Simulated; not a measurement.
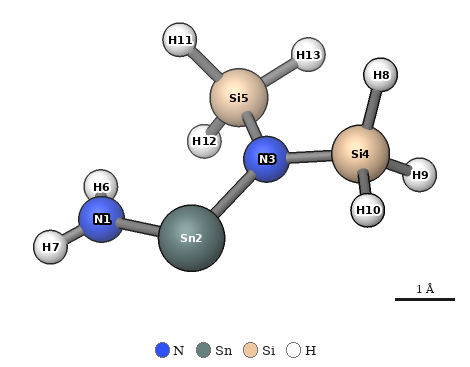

**Figure 1.** The input geometry (ball-and-stick view, seen at a tilt; atoms are numbered from 1 in the order of the input). Sticks mark near contacts.

## Run report: SnSi2N2H8, single-point calculation

System: SnSi2N2H8, SMILES [NH2][Sn][N]([SiH3])[SiH3].
Method: RKS BLYP-D4/def2-TZVPP.

The geometry comes from this level: PBE0-D4/def2-TZVP.

## Input
```yaml
crystal:
  periodic: [false, false, false]
  atoms:
    - {symbol: N, position_ang: [-1.022285, 1.889567, -1.616153]}
    - {symbol: Sn, position_ang: [0.332152, 2.071376, -0.135408]}
    - {symbol: N, position_ang: [0.338490, 0.054693, 0.381344]}
    - {symbol: Si, position_ang: [1.289285, -0.413011, 1.743854]}
    - {symbol: Si, position_ang: [-0.507359, -1.161413, -0.503933]}
    - {symbol: H, position_ang: [-1.557768, 1.073513, -1.872454]}
    - {symbol: H, position_ang: [-1.300082, 2.687015, -2.167361]}
    - {symbol: H, position_ang: [2.343787, -1.403737, 1.388279]}
    - {symbol: H, position_ang: [0.466713, -1.010090, 2.832750]}
    - {symbol: H, position_ang: [1.955336, 0.810296, 2.278403]}
    - {symbol: H, position_ang: [0.032540, -1.331456, -1.881534]}
    - {symbol: H, position_ang: [-1.956367, -0.836252, -0.641402]}
    - {symbol: H, position_ang: [-0.393943, -2.465401, 0.208316]}
basis:
  gaussian: {orbitals: def2-TZVPP}
hamiltonian: {xc: {name: BLYP}, dispersion: d4}
output: {orbitals: {seedname: orbitals}}
```

Machine: 4 threads of Intel Xeon, 31 GiB of memory available, shared host.

Command:
```bash
dft run in.yaml --threads 4 --pin off --events-out ev --progress --plain --max-ram 11315MiB
```

## What the program printed
```
Functional definition: BLYP
  name "BLYP"
  cite "Becke, Phys. Rev. A 38, 3098 (1988) doi:10.1103/PhysRevA.38.3098"
  cite "Lee, Yang & Parr, Phys. Rev. B 37, 785 (1988) doi:10.1103/PhysRevB.37.785"
  parameter beta = 0.0042
  parameter a = 0.04918
  parameter b = 0.132
  parameter c = 0.2533
  parameter d = 0.349
  exchange = b88_x(beta = beta)
  correlation = lyp_c(a = a, b = b, c = c, d = d)
1746 factors; their error is unknown
mean field evaluation 1: about -24671.9393 eV, gradient 1.2e2 eV
mean field evaluation 2: about -24491.9418 eV, gradient 2.4e2 eV
mean field evaluation 4: about -24696.6572 eV, gradient 2.8e1 eV
mean field evaluation 8: about -24698.2162 eV, gradient 2.7e-1 eV
mean field evaluation 16: about -24698.1765 eV, gradient 3.3e-4 eV
mean field -24698.17653163 eV, -907.6412465120 hartree, gradient 6.7e-5 eV, S^2 0.000000; 0 other end points of the search recorded, 0 dependent functions left out
reference -24698.17694986 eV, -907.6412618816 hartree; 36, 36 occupied and 272, 272 virtual orbitals, 1746 factors
Total energy: -24699.07004026 eV, -907.6740823487 hartree
```

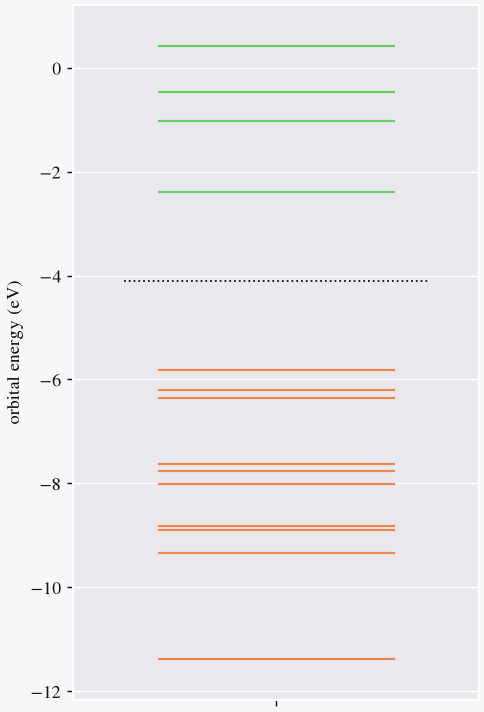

**Figure 2.** Orbital energies near the frontier; the dotted line parts filled from empty levels, and levels within 0.02 eV of each other stand side by side. Highest filled −5.82 eV, lowest empty −2.39 eV, 3.43 eV apart.

## Summary

```json
{"quantity": "outcome", "value": "converged"}
{"quantity": "total energy", "value": "−24699.0700 eV"}
{"quantity": "mean-field energy", "value": "−24698.1769 eV"}
{"quantity": "dispersion energy", "value": "−0.8931 eV"}
{"quantity": "SCF solution under orbital rotations", "value": "stable"}
{"quantity": "HOMO", "value": "−5.82 eV"}
{"quantity": "LUMO", "value": "−2.39 eV"}
{"quantity": "wall time", "value": "1.9 s (CPU time 6.5 s)"}
{"quantity": "peak memory", "value": "0.53 GiB"}
```
